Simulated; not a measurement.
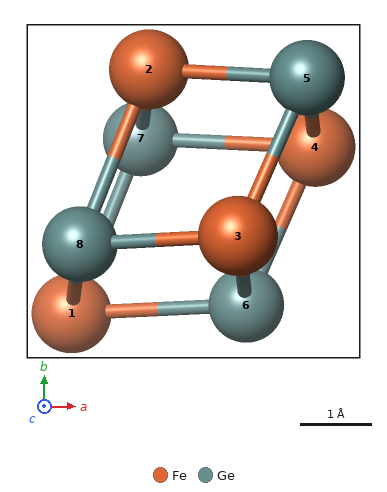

The structure as given in the input (ball-and-stick view of the cell of the calculation, along the c axis; atoms are numbered from 1 in the order of the input).

**Field-gradient calculation of FeGe (part 1 of 2)**

FeGe (8 atoms in the cell), computed with DFT, PBE, plane-wave PAW, default files, scalar-relativistic, spin-polarised.

It belongs to a series of runs on one base structure; here: antiparallel start moments at the relaxed positions. Figures and captions count atoms from 1; the log counts them from 0 in places.

## Input
```yaml
crystal:
  lattice:
    - [4.689, 0.0, 0.0]
    - [0.0, 4.689, 0.0]
    - [0.0, 0.0, 4.689]
  atoms:
    - { symbol: Fe, position: [0.1336130464, 0.1336130464, 0.1336130464], spin: 3.0 }
    - { symbol: Fe, position: [0.3663869536, 0.8663869536, 0.6336130464], spin: 3.0 }
    - { symbol: Fe, position: [0.6336130464, 0.3663869536, 0.8663869536], spin: -3.0 }
    - { symbol: Fe, position: [0.8663869536, 0.6336130464, 0.3663869536], spin: -3.0 }
    - { symbol: Ge, position: [0.8413441841, 0.8413441841, 0.8413441841] }
    - { symbol: Ge, position: [0.6586558159, 0.1586558159, 0.3413441841] }
    - { symbol: Ge, position: [0.3413441841, 0.6586558159, 0.1586558159] }
    - { symbol: Ge, position: [0.1586558159, 0.3413441841, 0.6586558159] }
magnetization:
  spin_polarized: true
kpoints:
  mp_grid: { grid: [7, 7, 7] }
scf:
  occupations: { method: fermi_dirac, width: 0.05 }
hamiltonian:
  xc: pbe
  pseudopotentials: { kind: paw }
output:
  forces: true
  stress: true
  populations: true
  efg:
    quadrupole_moments_barn: { Fe: 0.16, Ge: -0.196 }
    contact_densities: true
  write_density: true
  write_potential: true
  elf: true
  volumetric_format: npy
```

Run as:
```bash
dft run input.yaml --threads 1 --pin off --max-ram 3072MiB --backend cpu --events-out ev --progress --plain --runs-dir out
```

## The program's output
```
Engine: dft, x86_64-unknown-linux-gnu
Pseudopotentials: kind: paw
Pseudopotential: Fe, paw, valence charge 16, recommended cutoff 420 eV (normal), Fe.paw
Pseudopotential: Ge, paw, valence charge 14, recommended cutoff 420 eV (normal), Ge.paw
Functional definition: PBE
  parameter kappa = 0.804
  parameter beta = 0.06672455060314922
  exchange = pbe_x(kappa = kappa, mu = beta*pi^2/3)
  correlation = pbe_c(beta = beta)
Crystal: 8 atoms, lattice volume = 103.096 Å³
Basis set: ecut = 420 eV, 2007 PW (Γ), exchange–correlation on 64×64×64 points (8 copies of the dense FFT grid, shifted against one another)
Bands: 80, of which v1, the nominal top of the filled ones, is band 60 counted from 1 (59 counted from 0)
Symmetry: 2 space group operations
Space group: P21 (ITA 4), of the structure as read, at distance tolerance 4.7e-5 Å
Magnetic group: BNS 19.27 (UNI 125), of the structure as read, at distance tolerance 4.7e-5 Å
k-points: 100 of 343 (time reversal used)
Non-local potential: Fe, projectors of the file, l = 0: 3, l = 1: 2, l = 2: 3, l = 3: 1
Non-local potential: Ge, projectors of the file, l = 0: 2, l = 1: 2, l = 2: 3, l = 3: 1
PAW form: soft (Blöchl's): semilocal exchange-correlation on the pseudo side does not see the compensation charge
PAW one-centre angular grid: Fe, 590 points (default); XC on 64 Gauss nodes
PAW one-centre angular grid: Ge, 590 points (default); XC on 64 Gauss nodes
Initial density: superposition of atomic densities (chi_scale 0.1, normalization cell)
Starting moments: Σ|m| = 12 μB on 4 of 8 sites
Starting magnetic order: altermagnet, d-wave, planar spin-momentum locking; spin-degenerate planes through Γ normal to [0 1 0], [1 0 0] of the run's lattice
Initial wavefunctions: pseudopotential atomic-orbital guess
Functional: x = pbe(κ = 0.804, μ = 0.2195149727645171), c = pbe(β = 0.06672455060314922)
iter 1 solved again at ethr=2.41e-3 eV; its pass at ethr=3.10e-3 eV (dr2=2.89e0 eV) is discarded
SCF iter   1: F=—  HF=-35099.889940 eV  |F-HF|=—  |Δ(HF+E_count)|=         —  Δρ=9.17e-2 (↑9.17e-2 ↓9.17e-2)  dr2=2.91e0  dr2_m=6.85e0  M=-0.000 μB ∫|m|=7.160 μB  β_m=0.30  ethr=2.41e-3  ⟨swp⟩=2.0  Hψ=68848  notcnv=0
Mixer restart at iter 1: flushing history
preconditioner: auto → Kerker (q_TF=auto, 2.798 Å⁻¹)  [metal: Δε(μ)=0.004 eV  Ē_g=17.653 eV  σ=0.050 eV  W_gap=0.02  n_scr=32 (ndim 8)  ℏωp=34.3 eV  f_vac=0.000  D(μ)=6.29/eV (n_scr^D=80)]
spin=Collinear: Kerker preconditioning applied to the charge; magnetization (m = ρ↑ − ρ↓) channel mixes plain (no charge-response kernel on spin).
SCF iter   2: F=—  HF=-35099.112523 eV  |F-HF|=—  |Δ(HF+E_count)|=   7.77e-1  Δρ=6.25e-2 (↑6.25e-2 ↓6.25e-2)  dr2=1.01e0  dr2_m=3.45e0  M=-0.000 μB ∫|m|=7.072 μB  β_m=0.57  ethr=2.41e-3  ⟨swp⟩=2.0  Hψ=20038  notcnv=0
SCF iter   3: F=—  HF=-35102.643939 eV  |F-HF|=—  |Δ(HF+E_count)|=    3.53e0  Δρ=4.53e-2 (↑4.53e-2 ↓4.52e-2)  dr2=5.87e-1  dr2_m=1.76e0  M=-0.000 μB ∫|m|=5.605 μB  β_m=0.68  ethr=8.45e-4  ⟨swp⟩=3.0  Hψ=33540  notcnv=0  defer=1830
SCF iter   4: F=—  HF=-35102.176032 eV  |F-HF|=—  |Δ(HF+E_count)|=   4.68e-1  Δρ=8.80e-3 (↑8.74e-3 ↓8.80e-3)  dr2=2.57e-1  dr2_m=3.24e-2  M=0.001 μB ∫|m|=4.260 μB  β_m=0.78  ethr=4.89e-4  ⟨swp⟩=2.6  Hψ=25361  notcnv=0  defer=1864
SCF iter   5: F=—  HF=-35102.250830 eV  |F-HF|=—  |Δ(HF+E_count)|=   7.48e-2  Δρ=1.18e-2 (↑1.18e-2 ↓1.17e-2)  dr2=4.38e-1  dr2_m=3.51e-3  M=0.000 μB ∫|m|=3.809 μB  β_m=0.89  ethr=2.14e-4  ⟨swp⟩=3.1  Hψ=30098  notcnv=0  defer=1872
SCF iter   6: F=—  HF=-35102.411968 eV  |F-HF|=—  |Δ(HF+E_count)|=   1.61e-1  Δρ=9.39e-3 (↑9.27e-3 ↓9.39e-3)  dr2=2.74e-1  dr2_m=5.70e-3  M=0.001 μB ∫|m|=3.946 μB  β_m=0.93  ethr=2.14e-4  ⟨swp⟩=2.0  Hψ=25948  notcnv=0  defer=1888
SCF iter   7: F=—  HF=-35102.401958 eV  |F-HF|=—  |Δ(HF+E_count)|=   1.00e-2  Δρ=2.69e-3 (↑2.69e-3 ↓2.34e-3)  dr2=1.17e-2  dr2_m=2.86e-3  M=-0.001 μB ∫|m|=4.119 μB  β_m=0.96  ethr=2.14e-4  ⟨swp⟩=2.0  Hψ=20870  notcnv=0  defer=1888
SCF iter   8: F=—  HF=-35102.401465 eV  |F-HF|=—  |Δ(HF+E_count)|=   4.93e-4  Δρ=1.12e-3 (↑8.04e-4 ↓1.12e-3)  dr2=3.52e-3  dr2_m=5.10e-5  M=0.000 μB ∫|m|=4.113 μB  β_m=0.83  ethr=9.72e-6  ⟨swp⟩=2.0  Hψ=21426  notcnv=0  defer=1878
SCF iter   9: F=—  HF=-35102.401143 eV  |F-HF|=—  |Δ(HF+E_count)|=   3.22e-4  Δρ=5.35e-4 (↑5.35e-4 ↓3.53e-4)  dr2=7.79e-4  dr2_m=1.78e-5  M=-0.001 μB ∫|m|=4.117 μB  β_m=0.75  ethr=2.93e-6  ⟨swp⟩=2.0  Hψ=19966  notcnv=0  defer=1878
SCF iter  10: F=—  HF=-35102.401089 eV  |F-HF|=—  |Δ(HF+E_count)|=   5.36e-5  Δρ=1.94e-4 (↑1.94e-4 ↓1.59e-4)  dr2=3.06e-6  dr2_m=2.85e-5  M=0.000 μB ∫|m|=4.121 μB  β_m=0.87  ethr=6.49e-7  ⟨swp⟩=2.0  Hψ=19490  notcnv=0  defer=1878
SCF iter  11: F=—  HF=-35102.401091 eV  |F-HF|=—  |Δ(HF+E_count)|=   1.33e-6  Δρ=7.95e-5 (↑7.46e-5 ↓7.95e-5)  dr2=5.62e-7  dr2_m=5.35e-6  M=0.000 μB ∫|m|=4.114 μB  β_m=0.94  ethr=2.55e-9  ⟨swp⟩=2.0  Hψ=28408  notcnv=0  defer=1878
SCF iter  12: F=—  HF=-35102.401091 eV  |F-HF|=—  |Δ(HF+E_count)|=   5.01e-7  Δρ=2.86e-5 (↑1.25e-5 ↓2.86e-5)  dr2=7.37e-7  dr2_m=2.66e-7  M=-0.000 μB ∫|m|=4.110 μB  β_m=0.95  ethr=4.68e-10  ⟨swp⟩=2.0  Hψ=27187  notcnv=0  defer=1878
SCF iter  13: F=—  HF=-35102.401091 eV  |F-HF|=—  |Δ(HF+E_count)|=   3.53e-8  Δρ=1.90e-5 (↑1.90e-5 ↓1.64e-5)  dr2=4.92e-7  dr2_m=1.68e-7  M=-0.000 μB ∫|m|=4.107 μB  β_m=0.98  ethr=4.68e-10  ⟨swp⟩=2.0  Hψ=27138  notcnv=0  defer=1878
SCF iter  14: F=—  HF=-35102.401091 eV  |F-HF|=—  |Δ(HF+E_count)|=   1.48e-8  Δρ=6.54e-6 (↑4.49e-6 ↓6.54e-6)  dr2=1.14e-7  dr2_m=3.86e-9  M=-0.000 μB ∫|m|=4.106 μB  β_m=0.99  ethr=4.10e-10  ⟨swp⟩=3.0  Hψ=31593  notcnv=0  defer=1878
SCF iter  15: F=—  HF=-35102.401091 eV  |F-HF|=—  |Δ(HF+E_count)|=   4.75e-9  Δρ=3.18e-6 (↑3.18e-6 ↓2.57e-6)  dr2=3.36e-8  dr2_m=8.20e-10  M=-0.000 μB ∫|m|=4.107 μB  β_m=0.99  ethr=9.46e-11  ⟨swp⟩=2.0  Hψ=21334  notcnv=0  defer=1878
SCF iter  16: F=-35102.401091 eV  HF=-35102.401091 eV  |F-HF|=4.61e-8  |Δ(HF+E_count)|=   2.02e-9  Δρ=3.66e-6 (↑3.00e-6 ↓3.66e-6)  dr2=4.92e-8  dr2_m=7.66e-10  M=-0.000 μB ∫|m|=4.107 μB  ethr=2.80e-11  ⟨swp⟩=9.7  Hψ=100209  notcnv=0
SCF 1 converged in 16 iterations: F = -35102.401091 eV  dr2 = 4.92e-8
  greatest PAW one-centre occupation: 1.001 electrons in one spin orbital (limit 2), on the Fe atom at site 3 (counted from 0), in its partial waves of l = 1
Initial density: read from a saved state, or passed on in memory by an earlier SCF of this step, an earlier step, the calling program or the single point that the run made first
Starting moments: Σ|m| = 12 μB on 4 of 8 sites; this step starts from the density that it was given
Initial wavefunctions: those read from a saved state, or passed on in memory by an earlier step or the calling program
iter 1 solved again at ethr=4.10e-11 eV; its pass at ethr=8.33e-7 eV (dr2=4.92e-8 eV) is discarded
SCF iter   1: F=—  HF=-35102.401091 eV  |F-HF|=—  |Δ(HF+E_count)|=         —  Δρ=3.66e-6 (↑3.00e-6 ↓3.66e-6)  dr2=4.92e-8  dr2_m=7.66e-10  M=-0.000 μB ∫|m|=4.107 μB  ethr=4.10e-11  ⟨swp⟩=1.0  Hψ=61200  notcnv=0
preconditioner: auto → Kerker (q_TF=auto, 2.798 Å⁻¹)  [metal: Δε(μ)=0.018 eV  Ē_g=18.162 eV  σ=0.050 eV  W_gap=0.09  n_scr=32 (ndim 8)  ℏωp=34.3 eV  f_vac=0.000  D(μ)=6.24/eV (n_scr^D=80)]
spin=Collinear: Kerker preconditioning applied to the charge; magnetization (m = ρ↑ − ρ↓) channel mixes plain (no charge-response kernel on spin).
SCF iter   2: F=—  HF=-35102.401093 eV  |F-HF|=—  |Δ(HF+E_count)|=   1.35e-6  Δρ=9.84e-5 (↑9.84e-5 ↓9.59e-5)  dr2=4.53e-5  dr2_m=5.66e-7  M=0.001 μB ∫|m|=4.107 μB  β_m=0.30  ethr=4.10e-11  ⟨swp⟩=1.0  Hψ=55196  notcnv=0
SCF iter   3: F=—  HF=-35102.401101 eV  |F-HF|=—  |Δ(HF+E_count)|=   8.54e-6  Δρ=2.68e-4 (↑2.67e-4 ↓2.68e-4)  dr2=3.19e-4  dr2_m=3.73e-6  M=-0.003 μB ∫|m|=4.107 μB  β_m=0.19  ethr=4.10e-11  ⟨swp⟩=1.0  Hψ=48346  notcnv=0  recentre
SCF iter   4: F=-35102.401091 eV  HF=-35102.401091 eV  |F-HF|=8.97e-8  |Δ(HF+E_count)|=   9.88e-6  Δρ=3.35e-6 (↑3.35e-6 ↓2.44e-6)  dr2=9.59e-8  dr2_m=1.89e-9  M=0.000 μB ∫|m|=4.107 μB  ethr=4.10e-11  ⟨swp⟩=1.0  Hψ=47414  notcnv=0
SCF 2 converged in 4 iterations: F = -35102.401091 eV  dr2 = 9.59e-8
WARN: the run takes no state from an SCF along what the orbitals of the run's state read of its open shells (or to have them read: on a GPU, or by another smearing), with the run's symmetry operations kept: the memory left no room for the minimisation of its SCF, so that no field was tried
WARN: an SCF from ferromagnetic starting moments (-3.00, -3.00, -3.00, -3.00, 0.00, 0.00, 0.00, 0.00 Bohr magnetons, atom by atom) was not made, by what the run has read of turns of its moments that order reads lower: the deck asks for what bars it, or types moments that do (magnetization.spin_polarized, in the input reference, names some of the keys), or the run goes by scf.lower_state_search: light, the default, which as a rule tries one only behind a close that has lost an order of both signs, or on which an open d or half-filled 4f shell of a PAW file has lost a moment that was set nearer to Hund's than to what is left; or, under a Hubbard U, one that names an f shell that the input leaves bare beside given moments, or a larger moment for a shell of low spin that is given one. standard, with a start from the atoms, tries one behind each close (in a relaxation, ahead of its steps or at their end). To set out from that order, type those moments (crystal.atoms[].spin; where shells were raised to Hund's moment, beside crystal.symmetry.detect: false) under scf.lower_state_search: light. The bands of the close that named these starting moments, or of the one ahead of a search that led to it (under cold or Methfessel-Paxton smearing those of the Gaussian ahead of it) read a cost of -60.17 meV for the turn to them, carried on from a small turn (-60.17 by the pairs of d shells alone)
SCF converged after 16 iterations
Magnetization: -0.0001 μB (60.0000 up, 60.0000 down)
Absolute magnetization: 4.1119 μB (∫|ρ↑−ρ↓|, with the PAW one-centre terms)
Spin contamination: 1.2212 ħ² per cell (⟨S²⟩ above its minimum at these occupations)
Per-site moments (μB) at R_I (Å): [(0.9233347679917306, 0.9791457924059049), (0.9233347679917308, 0.9791457924059054), (-0.9233648225935854, 0.9791457924059054), (-0.9233648225935857, 0.9791457924059054), (0.003559988963954861, 0.9791457924059049), (0.0035599889639551154, 0.9791457924059054), (-0.003558660010974542, 0.9791457924059054), (-0.003558660010974354, 0.9791457924059054)]
Free energy (F): -35102.401091 eV
Harris-Foulkes:  -35102.401091 eV  (|F-HF|=4.61e-8)
Internal energy: -35102.345053 eV  (E = F + TS)
E sigma→0 (E₀):  -35102.373072 eV
Entropy (-TS):   -0.056038 eV (-7.005 meV/atom)
Fermi energy:    16.750218 eV
--- Per-component energies (eV) ---
  E_band       = -1102.781111
  E_kinetic    = 1868.121964
  E_local      = -16393.938401  (includes V_loc(G=0)·N_el)
  E_nonlocal   = 2547.867138
  E_hartree    = 7100.389053
  E_xc         = -779.737624
  E_vxc        = -874.099785  (∫ρ·V_xc dr)
  E_paw        = -13547.018360  (= ΣΔE_a)
  E_vpaw       = -2451.519324  (= ΣTr[D̂ρ^β])
  E_aug_tail   = 0.004313  (compensation charges beyond the density's cutoff)
  E_ewald      = -15898.033136
  E_smearing   = -0.056038  (= −TS)
  E_closure    = 0.000000  (closes the sum)
  Σ components = -35102.401091   (vs F -35102.401091, Δ=0.00e0)
--- Forces (eV/Å), atoms counted from 1 ---
  atom   1  Fe     0.06159091    -0.17510661    -0.04927473
  atom   2  Fe    -0.06159091     0.17510661    -0.04927473
  atom   3  Fe     0.06157904     0.17510132     0.04927613
  atom   4  Fe    -0.06157904    -0.17510132     0.04927613
  atom   5  Ge    -0.17530326    -0.11685519    -0.15020115
  atom   6  Ge     0.17530326     0.11685519    -0.15020115
  atom   7  Ge    -0.17533256     0.11692619     0.15021693
  atom   8  Ge     0.17533256    -0.11692619     0.15021693
  max |Σ_I F_I| component: 3.43e-5 eV/Å
--- Stress (GPa, compression-positive) ---
       -2.448834      -0.000053       0.000000
       -0.000056      -2.618853       0.000000
        0.000000       0.000000      -4.192804
  P = ⅓ Tr σ = -3.0868 GPa (-30.868 kbar)
```

Cost: the run behind this (8 atoms in its input) needed 12 min of wall time on one thread of Intel Xeon Platinum 8175M (Skylake/Cascade Lake), with a peak memory of 1.3 GiB. The host was shared with other jobs. The program was a development build.
